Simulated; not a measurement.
Run report: CH₄GeO₂, single-point calculation

CH₄GeO₂, SMILES O=C=O.[GeH4], computed with RKS PBE0-D4/def2-TZVPPD.

The geometry is a complex of two molecules. The geometry comes from this level: PBE0-D4/def2-TZVP.

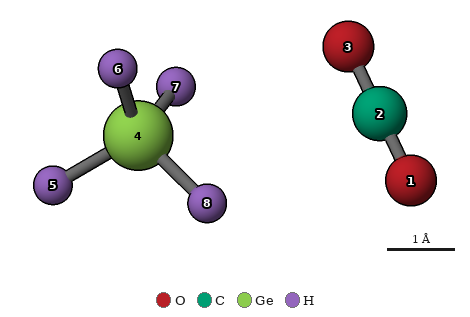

The structure as given in the input (ball-and-stick view, seen at a tilt; atoms are numbered from 1 in the order of the input). Sticks mark near contacts. Bond lengths as drawn: C–O 1.16 Å and Ge–H 1.53 to 1.54 Å.

The input
```yaml
crystal:
  periodic: [false, false, false]
  atoms:
    - {symbol: O, position_ang: [-0.344549, -0.669946, -2.990390]}
    - {symbol: C, position_ang: [-0.025711, 0.280381, -2.414137]}
    - {symbol: O, position_ang: [0.293465, 1.231902, -1.837985]}
    - {symbol: Ge, position_ang: [0.016920, -0.163855, 1.450841]}
    - {symbol: H, position_ang: [-0.151603, -0.928890, 2.770186]}
    - {symbol: H, position_ang: [1.476365, 0.278862, 1.292955]}
    - {symbol: H, position_ang: [-0.902989, 1.062707, 1.443191]}
    - {symbol: H, position_ang: [-0.361998, -1.091263, 0.285340]}
basis:
  gaussian: {orbitals: "def2-TZVPPD.json"}
hamiltonian: {xc: pbe0, dispersion: d4}
output: {orbitals: {seedname: orbitals}}
```

Run on 4 threads of Arm Neoverse V2, 23 GiB of memory available, shared host.

Launched with:
```bash
dft run in.yaml --threads 4 --pin off --events-out ev --progress --plain --max-ram 9574MiB
```

Output
```
Functional definition: PBE0
  name "PBE0"
  cite "Adamo & Barone, J. Chem. Phys. 110, 6158 (1999) doi:10.1063/1.478522"
  cite "Perdew, Burke & Ernzerhof, Phys. Rev. Lett. 77, 3865 (1996) doi:10.1103/PhysRevLett.77.3865"
  parent pbe
  parameter a = 0.25
  parameter kappa = 0.804
  parameter beta = 0.06672455060314922
  exchange = (1 - a)*pbe_x(kappa = kappa, mu = beta*pi^2/3) + a*exact_x
  correlation = pbe_c(beta = beta)
1204 factors; their error is unknown
mean field evaluation 1: about -61700.3744 eV, gradient 5.0e1 eV
mean field evaluation 2: about -61696.2585 eV, gradient 7.2e1 eV
mean field evaluation 4: about -61703.9377 eV, gradient 1.4e0 eV
mean field evaluation 8: about -61703.9412 eV, gradient 8.1e-2 eV
mean field -61704.19486751 eV, -2267.5873367756 hartree, gradient 7.8e-5 eV, S^2 0.000000; 0 other end points of the search recorded, 0 dependent functions left out
reference -61704.19491031 eV, -2267.5873383485 hartree; 29, 29 occupied and 210, 210 virtual orbitals, 1204 factors
Total energy: -61704.28455052 eV, -2267.5906325652 hartree
```

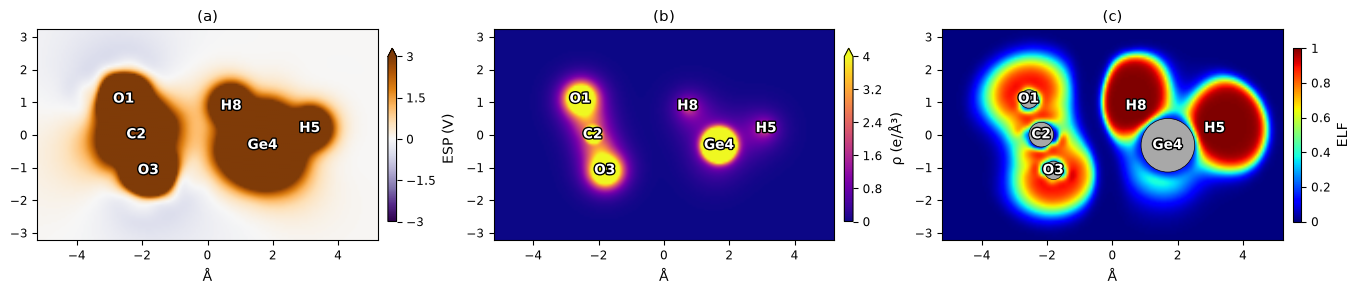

(a) electrostatic potential; (b) total electron density; (c) electron localisation function on the plane of atoms H5, Ge4 and H8. Grey discs, where drawn, cover atomic cores. C–O (1.16 Å): ρ is about 3.7 e/Å³ halfway; the ELF peaks at about 0.85 between the atoms (a double or triple bond).

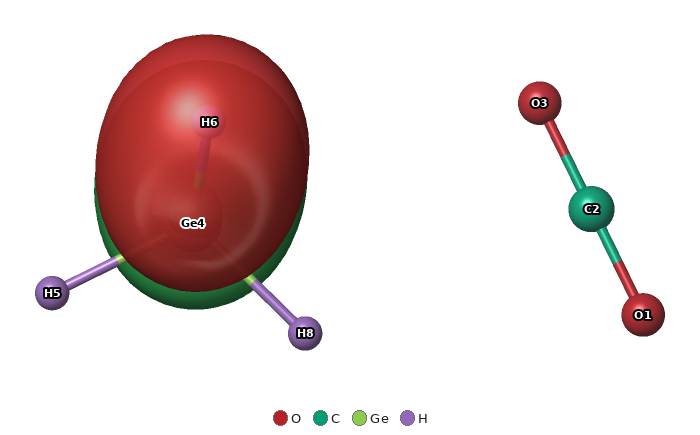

One frontier orbital at ±0.15 Å⁻³ᐟ² (green and red are the two phases), seen face on. The HOMO−1, at −9.70 eV. It lies mainly on Ge4 (45 %), H6 (25 %) and H7 (25 %).

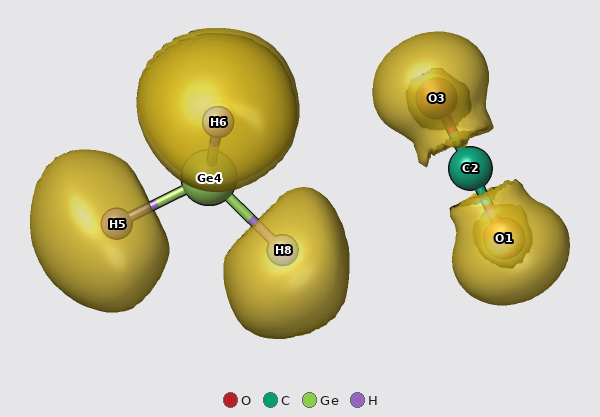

Isosurface of the electron localisation function at 0.75 (yellow), seen face on. Core shells and regions of very low density are left out. Values along some short contacts: C–O (1.16 Å): the ELF peaks at about 0.85 between the atoms (a double or triple bond).

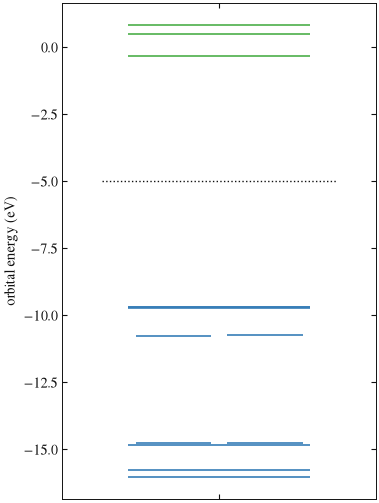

Orbital energies near the frontier; the dotted line parts filled from empty levels, and levels within 0.02 eV of each other stand side by side. Highest filled −9.67 eV, lowest empty −0.31 eV, 9.36 eV apart.

Results in brief

- outcome: converged
- total energy: −61704.2846 eV
- mean-field energy: −61704.1949 eV
- dispersion energy: −0.0896 eV
- SCF solution under orbital rotations: stable
- HOMO: −9.67 eV
- LUMO: −0.31 eV
- wall time: 2.4 s (CPU time 8.6 s)
- peak memory: 0.54 GiB
